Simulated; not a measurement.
# Magnetic order in a calculation of GdMg₂

GdMg₂ in the cubic space group Fd3̄m. Collinear spins, PBEsol+U. Arrows show the moments; their direction in space is only a way to draw them. Other atoms are drawn small. Thin lines mark a cell that repeats in the calculation.

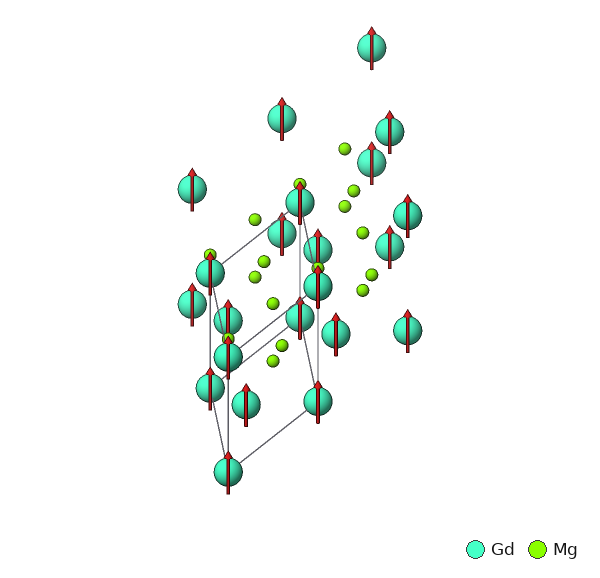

The Gd atoms carry 7.53 μB each, as the program attributes them to the atoms. All Gd moments point the same way: the order is ferromagnetic. Whether this order is the lowest in energy takes runs of other orders to tell.

Measured cost: 10 s on 4 threads of Arm Neoverse V1, shared host (SCF, PBEsol+U, spin-polarised, GdMg2, 6 atoms, k-mesh 8×8×8, cutoff 420 eV).
